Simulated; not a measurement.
# Charge state +1 of Se_O in SnO2 (P4_2/mnm)

Aim: the structure, spin and electronic states of Se_O in SnO2 (P4_2/mnm) with charge +1. The model is a cell of 72 host atoms with 1 O taken out and 1 Se put in.

Main program and level: unnamed code; plane-wave PAW DFT, r2SCAN; relaxation and single points of a defect supercell at fixed charge in a uniform background.

## 1. The starting structure

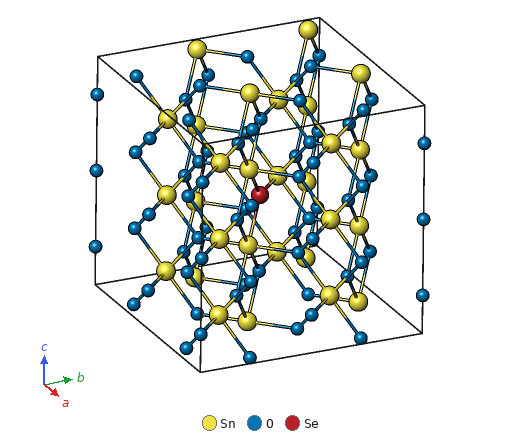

The starting structure, seen slightly off an axis (tin yellow, oxygen blue, selenium red). Bonds to atoms that aren't drawn are left out. Some periodic images of atoms are drawn too.

The cell holds 72 atoms: 24 Sn, 47 O and 1 Se. Its edges and angles: a = 9.516 Å, b = 9.516 Å, c = 9.602 Å, α = 90.0°, β = 90.0°, γ = 90.0°. It derives from SnO2 (space group P4_2/mnm). Nearest the centre at fractional (0.403, 0.597, 0.500): Se28 at 0.00 Å, Sn25 at 2.06 Å, Sn62 at 2.07 Å, Sn68 at 2.07 Å, O45 at 2.61 Å, O65 at 2.92 Å, O71 at 2.92 Å, O30 at 2.92 Å. The cell carries charge +1.

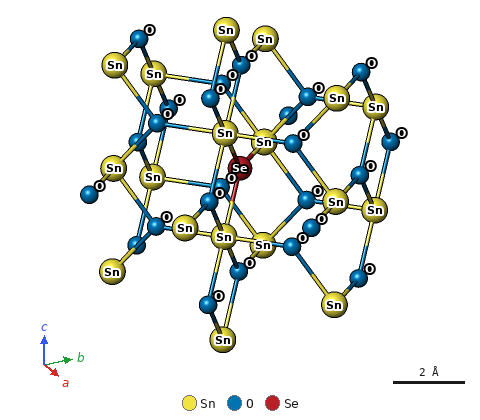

The atoms within 5 Å of the centre.

Known beforehand: the electronic dielectric constant, (4.60, 4.60, 4.91), and the static one, (13.48, 13.48, 10.42), from a response run on this crystal (DFPT, PBEsol) at that run's own cell.

The cell's shortest repeat is 9.5 Å.

Spin is on, and the cell's moment is fixed at 1 μB.

## 2. Geometry, r2SCAN

Each atom starts 0.05 Å or so off its site in a random direction: a symmetric start keeps its symmetry, and would miss off-centre moves and Jahn–Teller distortions. Forces are taken at one point at (¼, ¼, ¼). The cell holds 1 electron fewer than the neutral one, with a uniform background that keeps it neutral on the whole. The electron count is odd, so at least one spin is unpaired; this run locks the moment at 1 μB.

File qp1_M1.relax/input.yaml:

```yaml
crystal:
  lattice:
    - [9.51550307, 0.0, 0.0]
    - [0.0, 9.51550307, 0.0]
    - [0.0, 0.0, 9.60204439]
  atoms:
    - { symbol: Sn, position: [0.25, 0.25, 0.16666667] }
    - { symbol: Sn, position: [0.0, 0.0, 0.0] }
    - { symbol: O, position: [0.09702862, 0.40297138, 0.16666667] }
    - { symbol: O, position: [0.40297138, 0.09702862, 0.16666667] }
    - { symbol: O, position: [0.15297138, 0.15297138, 0.0] }
    - { symbol: O, position: [0.34702862, 0.34702862, 0.0] }
    - { symbol: Sn, position: [0.25, 0.25, 0.5] }
    - { symbol: Sn, position: [0.0, 0.0, 0.33333333] }
    - { symbol: O, position: [0.09702862, 0.40297138, 0.5] }
    - { symbol: O, position: [0.40297138, 0.09702862, 0.5] }
    - { symbol: O, position: [0.15297138, 0.15297138, 0.33333333] }
    - { symbol: O, position: [0.34702862, 0.34702862, 0.33333333] }
    - { symbol: Sn, position: [0.25, 0.25, 0.83333333] }
    - { symbol: Sn, position: [0.0, 0.0, 0.66666667] }
    - { symbol: O, position: [0.09702862, 0.40297138, 0.83333333] }
    - { symbol: O, position: [0.40297138, 0.09702862, 0.83333333] }
    - { symbol: O, position: [0.15297138, 0.15297138, 0.66666667] }
    - { symbol: O, position: [0.34702862, 0.34702862, 0.66666667] }
    - { symbol: Sn, position: [0.25, 0.75, 0.16666667] }
    - { symbol: Sn, position: [0.0, 0.5, 0.0] }
    - { symbol: O, position: [0.09702862, 0.90297138, 0.16666667] }
    - { symbol: O, position: [0.40297138, 0.59702862, 0.16666667] }
    - { symbol: O, position: [0.15297138, 0.65297138, 0.0] }
    - { symbol: O, position: [0.34702862, 0.84702862, 0.0] }
    - { symbol: Sn, position: [0.25, 0.75, 0.5] }
    - { symbol: Sn, position: [0.0, 0.5, 0.33333333] }
    - { symbol: O, position: [0.09702862, 0.90297138, 0.5] }
    - { symbol: Se, position: [0.40297138, 0.59702862, 0.5] }
    - { symbol: O, position: [0.15297138, 0.65297138, 0.33333333] }
    - { symbol: O, position: [0.34702862, 0.84702862, 0.33333333] }
    - { symbol: Sn, position: [0.25, 0.75, 0.83333333] }
    - { symbol: Sn, position: [0.0, 0.5, 0.66666667] }
    - { symbol: O, position: [0.09702862, 0.90297138, 0.83333333] }
    - { symbol: O, position: [0.40297138, 0.59702862, 0.83333333] }
    - { symbol: O, position: [0.15297138, 0.65297138, 0.66666667] }
    - { symbol: O, position: [0.34702862, 0.84702862, 0.66666667] }
    - { symbol: Sn, position: [0.75, 0.25, 0.16666667] }
    - { symbol: Sn, position: [0.5, 0.0, 0.0] }
    - { symbol: O, position: [0.59702862, 0.40297138, 0.16666667] }
    - { symbol: O, position: [0.90297138, 0.09702862, 0.16666667] }
    - { symbol: O, position: [0.65297138, 0.15297138, 0.0] }
    - { symbol: O, position: [0.84702862, 0.34702862, 0.0] }
    - { symbol: Sn, position: [0.75, 0.25, 0.5] }
    - { symbol: Sn, position: [0.5, 0.0, 0.33333333] }
    - { symbol: O, position: [0.59702862, 0.40297138, 0.5] }
    - { symbol: O, position: [0.90297138, 0.09702862, 0.5] }
    - { symbol: O, position: [0.65297138, 0.15297138, 0.33333333] }
    - { symbol: O, position: [0.84702862, 0.34702862, 0.33333333] }
    - { symbol: Sn, position: [0.75, 0.25, 0.83333333] }
    - { symbol: Sn, position: [0.5, 0.0, 0.66666667] }
    - { symbol: O, position: [0.59702862, 0.40297138, 0.83333333] }
    - { symbol: O, position: [0.90297138, 0.09702862, 0.83333333] }
    - { symbol: O, position: [0.65297138, 0.15297138, 0.66666667] }
    - { symbol: O, position: [0.84702862, 0.34702862, 0.66666667] }
    - { symbol: Sn, position: [0.75, 0.75, 0.16666667] }
    - { symbol: Sn, position: [0.5, 0.5, 0.0] }
    - { symbol: O, position: [0.59702862, 0.90297138, 0.16666667] }
    - { symbol: O, position: [0.90297138, 0.59702862, 0.16666667] }
    - { symbol: O, position: [0.65297138, 0.65297138, 0.0] }
    - { symbol: O, position: [0.84702862, 0.84702862, 0.0] }
    - { symbol: Sn, position: [0.75, 0.75, 0.5] }
    - { symbol: Sn, position: [0.5, 0.5, 0.33333333] }
    - { symbol: O, position: [0.59702862, 0.90297138, 0.5] }
    - { symbol: O, position: [0.90297138, 0.59702862, 0.5] }
    - { symbol: O, position: [0.65297138, 0.65297138, 0.33333333] }
    - { symbol: O, position: [0.84702862, 0.84702862, 0.33333333] }
    - { symbol: Sn, position: [0.75, 0.75, 0.83333333] }
    - { symbol: Sn, position: [0.5, 0.5, 0.66666667] }
    - { symbol: O, position: [0.59702862, 0.90297138, 0.83333333] }
    - { symbol: O, position: [0.90297138, 0.59702862, 0.83333333] }
    - { symbol: O, position: [0.65297138, 0.65297138, 0.66666667] }
    - { symbol: O, position: [0.84702862, 0.84702862, 0.66666667] }
  host:
    repeats: [2, 2, 3]
    atoms:
      - { symbol: Sn, position: [0.5, 0.5, 0.5] }
      - { symbol: Sn, position: [0.0, 0.0, 0.0] }
      - { symbol: O, position: [0.19405723, 0.80594277, 0.5] }
      - { symbol: O, position: [0.80594277, 0.19405723, 0.5] }
      - { symbol: O, position: [0.30594277, 0.30594277, 0.0] }
      - { symbol: O, position: [0.69405723, 0.69405723, 0.0] }
total_charge: 1
basis:
  ecutwfc: 500
  xc_grid: 2
hamiltonian:
  xc: r2scan
  pseudopotentials: { kind: paw, paw: { folder: soft_1 } }
kpoints:
  mp_grid: { grid: [1, 1, 1], shift: [0.25, 0.25, 0.25] }
magnetization:
  spin_polarized: true
  initial_magnetization: 1
  spin_locking: { lock_magnetization: hard }
scf:
  occupations: { method: fixed }
  max_iter: 100
output:
  forces: true
  charged_corrections:
    epsilon: [4.6, 4.6, 4.91]
    static_epsilon: [13.48, 13.48, 10.42]
    defect_position: [0.402971, 0.597029, 0.5]
relax:
  f_tol: 0.02
  max_steps: 80
  random_displacement: { amplitude: 0.05, seed: 2845 }
checkpoint:
  write: "../qp1_M1.relax.run"
  compress: false
  write_wavefunctions: true
  write_every: 100000
```

Launch:

```bash
> dft run input.yaml --threads 4 --pin off --max-ram 15073MiB --backend cpu --events-out ev --progress --plain --runs-dir out
```

Numbers of over 12 decimals in the logs are rounded to 6 here.

What it wrote:

```text
[... repeated set-up lines and file paths are left out, and long positions are rounded to six places ...]
Warning: This run holds its total moment fixed (magnetization.spin_locking.lock_magnetization: hard) and mixes its density by anderson or broyden (scf.mixing.algorithm, typed or taken by auto). [...]
Engine: dft, x86_64-unknown-linux-gnu
Pseudopotentials: kind: paw
Pseudopotential: Sn, paw, valence charge 14, recommended cutoff 500 eV (meta_gga), soft_1/Sn.paw
Pseudopotential: O, paw, valence charge 6, recommended cutoff 500 eV (meta_gga), soft_1/O.paw
Pseudopotential: Se, paw, valence charge 16, recommended cutoff 500 eV (meta_gga), soft_1/Se.paw
Functional definition: r2SCAN
  parameter k0 = 0.174
  parameter k1 = 0.065
  parameter a1 = 4.9479
  exchange = r2scan_x(k0 = k0, k1 = k1, a1 = a1)
  correlation = r2scan_c
Crystal: 72 atoms, lattice volume = 869.415 Å³
Basis set: ecut = 500 eV, 22119 PW (Γ), exchange–correlation on 144×144×144 points (8 copies of the dense FFT grid, shifted against one another)
Bands: 389, of which v1, the nominal top of the filled ones, is band 317 counted from 1 (316 counted from 0)
Symmetry: 1 space group operations
k-points: 1
Non-local potential: Sn, projectors of the file, l = 0: 2, l = 1: 2, l = 2: 2, l = 3: 1
Non-local potential: O, projectors of the file, l = 0: 2, l = 1: 2, l = 2: 1
Non-local potential: Se, projectors of the file, l = 0: 2, l = 1: 2, l = 2: 3, l = 3: 1
PAW form: soft (Blöchl's): semilocal exchange-correlation on the pseudo side does not see the compensation charge
PAW frozen core: Sn, regenerated for the run's functional (the file was generated under x = pbe(κ = 0.804, μ = 0.219515), c = pbe(β = 0.066725))
PAW frozen core: O, regenerated for the run's functional (the file was generated under x = pbe(κ = 0.804, μ = 0.219515), c = pbe(β = 0.066725))
PAW frozen core: Se, regenerated for the run's functional (the file was generated under x = pbe(κ = 0.804, μ = 0.219515), c = pbe(β = 0.066725))
PAW one-centre angular grid: Sn, 590 points (default); XC on 160 Gauss nodes
PAW one-centre angular grid: O, 302 points (default); XC on 160 Gauss nodes
PAW one-centre angular grid: Se, 590 points (default); XC on 160 Gauss nodes
Initial density: superposition of atomic densities (chi_scale 0.1, normalization cell, long waves kept (reshape's long-wave potential 0.37 eV rms))
Starting moments: Σ|m| = 1 μB on 72 of 72 sites
Initial wavefunctions: pseudopotential atomic-orbital guess
Functional: x = r2scan, c = r2scan; τ floored in thin density (d = 2e-4 eV/Å³)
SCF iter   1: F=—  HF=-177143.522071 eV  |F-HF|=—  |Δ(HF+E_count)|=         —  Δρ=4.23e-2 (↑4.23e-2 ↓4.21e-2)  dr2=5.23e1  dr2_τ=1.50e0  dr2_m=1.12e-1  M=1.000 μB ∫|m|=1.062 μB  β_m=1.20  ethr=3.10e-3  ⟨swp⟩=5.0  Hψ=2641  notcnv=0  defer=136
preconditioner: auto → Resta (q_TF=auto, 2.588 Å⁻¹)  ε∞=3.2  [insulator: Δε(μ)=0.219 eV  Ē_g=21.026 eV  n_scr=250 (ndim 8)  ℏωp=31.4 eV  f_vac=0.000  ε∞_Penn≈3.2]
spin=Collinear: Resta preconditioning applied to the charge; magnetization (m = ρ↑ − ρ↓) channel mixes plain (no charge-response kernel on spin).
SCF iter   2: F=—  HF=-177138.672213 eV  |F-HF|=—  |Δ(HF+E_count)|=    4.85e0  Δρ=2.75e-2 (↑2.75e-2 ↓2.74e-2)  dr2=2.02e1  dr2_τ=1.29e-1  dr2_m=3.35e-2  M=1.000 μB ∫|m|=1.177 μB  β_m=1.20  ethr=3.10e-3  ⟨swp⟩=3.0  Hψ=1485  notcnv=0  defer=139  κ⁻¹=1.0e0(r=1)
SCF iter   3: F=—  HF=-177138.332331 eV  |F-HF|=—  |Δ(HF+E_count)|=   3.40e-1  Δρ=1.39e-2 (↑1.38e-2 ↓1.39e-2)  dr2=3.75e0  dr2_τ=4.71e-2  dr2_m=1.54e-2  M=1.000 μB ∫|m|=1.206 μB  β_m=1.20  ethr=3.10e-3  ⟨swp⟩=3.0  Hψ=1272  notcnv=0  defer=141  κ⁻¹=1.1e-1(r=2)
SCF iter   4: F=—  HF=-177138.547251 eV  |F-HF|=—  |Δ(HF+E_count)|=   2.15e-1  Δρ=6.96e-3 (↑6.96e-3 ↓6.92e-3)  dr2=7.69e-1  dr2_τ=1.82e-2  dr2_m=3.78e-3  M=1.000 μB ∫|m|=1.201 μB  β_m=1.20  ethr=5.92e-4  ⟨swp⟩=3.5  Hψ=1281  notcnv=0  defer=141  κ⁻¹=2.3e-2(r=3)
SCF iter   5: F=—  HF=-177138.631655 eV  |F-HF|=—  |Δ(HF+E_count)|=   8.44e-2  Δρ=2.88e-3 (↑2.85e-3 ↓2.88e-3)  dr2=1.47e-1  dr2_τ=3.96e-3  dr2_m=1.78e-3  M=1.000 μB ∫|m|=1.185 μB  β_m=1.20  ethr=1.21e-4  ⟨swp⟩=2.0  Hψ=1166  notcnv=0  defer=141  κ⁻¹=6.8e-3(r=4)
SCF iter   6: F=—  HF=-177138.673896 eV  |F-HF|=—  |Δ(HF+E_count)|=   4.22e-2  Δρ=1.18e-3 (↑1.05e-3 ↓1.18e-3)  dr2=2.42e-2  dr2_τ=5.84e-4  dr2_m=4.15e-4  M=1.000 μB ∫|m|=1.176 μB  β_m=1.20  ethr=2.32e-5  ⟨swp⟩=2.0  Hψ=790  notcnv=0  defer=141  κ⁻¹=1.1e-3(r=5)
SCF iter   7: F=—  HF=-177138.683388 eV  |F-HF|=—  |Δ(HF+E_count)|=   9.49e-3  Δρ=6.02e-4 (↑6.02e-4 ↓5.82e-4)  dr2=6.16e-3  dr2_τ=1.58e-4  dr2_m=7.67e-5  M=1.000 μB ∫|m|=1.180 μB  β_m=1.20  ethr=3.83e-6  ⟨swp⟩=2.0  Hψ=1279  notcnv=0  defer=141  κ⁻¹=2.4e-4(r=6)
SCF iter   8: F=—  HF=-177138.687333 eV  |F-HF|=—  |Δ(HF+E_count)|=   3.95e-3  Δρ=3.78e-4 (↑3.39e-4 ↓3.78e-4)  dr2=2.19e-3  dr2_τ=5.37e-5  dr2_m=7.49e-5  M=1.000 μB ∫|m|=1.185 μB  β_m=1.20  ethr=9.73e-7  ⟨swp⟩=2.5  Hψ=1106  notcnv=0  defer=141  κ⁻¹=7.0e-5(r=7)
SCF iter   9: F=—  HF=-177138.688081 eV  |F-HF|=—  |Δ(HF+E_count)|=   7.48e-4  Δρ=2.10e-4 (↑2.10e-4 ↓2.03e-4)  dr2=6.78e-4  dr2_τ=1.71e-5  dr2_m=7.47e-6  M=1.000 μB ∫|m|=1.185 μB  β_m=1.20  ethr=3.45e-7  ⟨swp⟩=2.0  Hψ=931  notcnv=0  defer=141  κ⁻¹=2.9e-5(r=8)
[...]
relax step  11: F+E_penalty+E_count = -177147.11880544 eV  Δ(F+E_penalty+E_count) = -4.290e-4 eV  max|allowed force component| = 4.946e-3 eV/Å  Δτ_max = 0.0045 Å  (8 SCF iters, accepted)
NSCF: frozen V_eff on 1 k-points
the band table was solved once a step of the walk had ended and its energy, with any forces and stress, was formed, with the checks that follow a solve (3293 applications of the Hamiltonian). They found nothing against the state; [...]
iter 1 solved again at ethr=4.71e-12 eV; its pass at ethr=3.10e-3 eV (dr2=2.98e-8 eV) is discarded
SCF iter   1: F=—  HF=-177147.118805 eV  |F-HF|=—  |Δ(HF+E_count)|=         —  Δρ=1.30e-6 (↑1.30e-6 ↓1.28e-6)  dr2=2.98e-8  dr2_τ=5.81e-10  dr2_m=1.40e-10  M=1.000 μB ∫|m|=1.152 μB  β_m=1.20  ethr=4.71e-12  ⟨swp⟩=1.0  Hψ=2164  notcnv=0
SCF iter   2: F=-177147.118805 eV  HF=-177147.118805 eV  |F-HF|=4.77e-8  |Δ(HF+E_count)|=   4.58e-8  Δρ=1.01e-6 (↑1.00e-6 ↓1.01e-6)  dr2=1.93e-8  dr2_τ=3.26e-10  dr2_m=6.85e-12  M=1.000 μB ∫|m|=1.152 μB  ethr=4.71e-12  ⟨swp⟩=3.0  Hψ=1421  notcnv=0
SCF 12 converged in 2 iterations: F = -177147.118805 eV  dr2 = 1.93e-8
NSCF: frozen V_eff on 1 k-points
the band table was solved once a step of the walk had ended and its energy, with any forces and stress, was formed, with the checks that follow a solve (2432 applications of the Hamiltonian). They found nothing against the state; [...]
SCF converged after 2 iterations
Stability not checked: this state was not tested for a lower state beside it, because the mixer in use, unlike msr1, does not test its closes by its own steps (another_mixer; see scf.mixing.algorithm and scf.lower_state_search)
Magnetization: 1.0000 μB (317.0000 up, 316.0000 down)
Absolute magnetization: 1.1454 μB (∫|ρ↑−ρ↓|, with the PAW one-centre terms)
Spin contamination: 0.0044 ħ² per cell (⟨S²⟩ above its minimum at these occupations)
Per-site moments (μB) at R_I (Å): [(0.000234512, 0.846049), (-3.1953589384287974e-5, 0.840169), (0.000141767, 0.846902), [... 69 left out ...]
Free energy (F): -177147.118805 eV
Harris-Foulkes:  -177147.118805 eV  (|F-HF|=4.77e-8)
Internal energy: -177147.118805 eV  (E = F + TS)
E sigma→0 (E₀):  -177147.118805 eV
Fermi energy:    9.232169 (↑ 9.165594, ↓ 9.232169) eV
--- Per-component energies (eV) ---
  E_band       = -2149.933358
  E_kinetic    = 12203.520292
  E_local      = -40031.432098  (includes V_loc(G=0)·N_el)
  E_nonlocal   = 5569.166405
  E_hartree    = 18541.296963
  E_xc         = -6162.018312
  E_vxc        = -6900.903811  (∫ρ·V_xc dr)
  E_paw        = -115498.666815  (= ΣΔE_a)
  E_vpaw       = -10503.444610  (= ΣTr[D̂ρ^β])
  E_aug_tail   = 0.014832  (compensation charges beyond the density's cutoff)
  E_vtau       = 430.552029  (kinetic-family band-sum trace: ∫τ·v_τ [+ j·A + Jᵃ·Aᵃ] dr)
  E_ewald      = -51783.381789
  E_core_change = 14.381716  (= ΣΔE_core)
  E_smearing   = -0.000000  (= −TS)
  E_closure    = -0.000000  (closes the sum)
  E_deformation_potential = 17.915117  (in the stress; not in F)
  Σ components = -177147.118805   (vs F -177147.118805, Δ=0.00e0)
--- Forces (eV/Å), atoms counted from 1 ---
  atom   1  Sn     0.00022107     0.00089070     0.00001908
  atom   2  Sn     0.00284357     0.00046568    -0.00048106
  [... 22 atoms left out ...]
  atom  25  Sn    -0.00225424    -0.00052776     0.00198573
  [... 2 atoms left out ...]
  atom  28  Se     0.00329967    -0.00386519     0.00054118
  atom  29  O      0.00191122     0.00076670     0.00155467
  [... 5 atoms left out ...]
  atom  35  O      0.00174188     0.00082667    -0.00110631
  atom  36  O      0.00087214     0.00011101     0.00174395
  [... 8 atoms left out ...]
  atom  45  O      0.00192334    -0.00093682     0.00034419
  [... 16 atoms left out ...]
  atom  62  Sn    -0.00152723    -0.00213195    -0.00128893
  [... 2 atoms left out ...]
  atom  65  O      0.00268754     0.00366960    -0.00034515
  [... 2 atoms left out ...]
  atom  68  Sn    -0.00408630    -0.00200547     0.00035597
  [... 2 atoms left out ...]
  atom  71  O      0.00045644     0.00230275    -0.00266315
  [... 1 atom left out ...]
  max |Σ_I F_I| component: 3.73e-3 eV/Å
--- Charged-cell corrections in eV (Makov–Payne, q = +1.000 e, ε = [13.480, 13.480, 10.420]) ---
  F (periodic)     = -177147.118805  (uncorrected; the corrections below are reported, never added to it)
  E_corr1          = +0.171879  (monopole, q²α_M/2ε̄L, of the cell on which ε is isotropic)
  F Makov-Payne    = -177146.946926  (F + E_corr1; no measured alignment; for a localised charge, not one spread in a band: unchecked)
  no potential alignment in this run, which stands beside a crystal: run the host's input off dft write-host-input, and read the two finished runs by dft place-levels (neither reads a slab, a wire or a sheet, whose cell leaves a vacuum)
--- Band table (eV) ---
  k-point 0 ↑: bands = ["-38.4703", "-38.4349", "-38.3857", "-38.2599", [... 381 left out ...] "20.9945", "21.0587", "21.1032", "21.1346"]
  k-point 0 ↓: bands = ["-38.3170", "-38.3047", "-38.2573", "-38.2343", [... 381 left out ...] "21.0239", "21.0882", "21.1297", "21.1624"]
--- Relaxed structure (11 steps of the walk, 11 accepted, 0 SCFs on fresh bases) ---
  F+E_penalty+E_count = -177147.11880544 eV   max|allowed force component| = 4.946e-3 eV/Å
  atoms:
    - { symbol: Sn, position: [0.249802, 0.249115, 0.165858] }
    - { symbol: Sn, position: [0.003974, -0.004621, 0.000319] }
    [... 22 atoms left out ...]
    - { symbol: Sn, position: [0.214531, 0.774586, 0.500278] }
    [... 2 atoms left out ...]
    - { symbol: Se, position: [0.427838, 0.640132, 0.500076] }
    - { symbol: O, position: [0.148523, 0.655716, 0.333919] }
    [... 5 atoms left out ...]
    - { symbol: O, position: [0.148799, 0.655510, 0.666611] }
    - { symbol: O, position: [0.329804, 0.863093, 0.668265] }
    [... 8 atoms left out ...]
    - { symbol: O, position: [0.597498, 0.392639, 0.500272] }
    [... 16 atoms left out ...]
    - { symbol: Sn, position: [0.516390, 0.479752, 0.319954] }
    [... 2 atoms left out ...]
    - { symbol: O, position: [0.666982, 0.641293, 0.331827] }
    [... 2 atoms left out ...]
    - { symbol: Sn, position: [0.517004, 0.480149, 0.680574] }
    [... 2 atoms left out ...]
    - { symbol: O, position: [0.667692, 0.641134, 0.669295] }
    [... 1 atom left out ...]
```

It took 8.8 min on 4 threads of Intel Xeon 6975P-C (Granite Rapids), shared host; peak memory 5.1 GiB; 34 min of CPU time.

(Part 1 of 2 ends here.)

[Logs are printed without paths, hosts, clocks, repeated set-up lines and the standing remarks that a program may print on its own settings, such as how far it seeks lower states.]

[Hosts, paths, dates, database ids (printed as entryN), source tags and the programs' standing remarks are cut or masked in the printed files.]

[A defect's name tells the site on which it was built; relaxed atoms can leave that site.]

[For some hosts the program warned that the k-mesh of the response run may be too coarse for force constants and the static dielectric constant; such warnings are not shown here.]
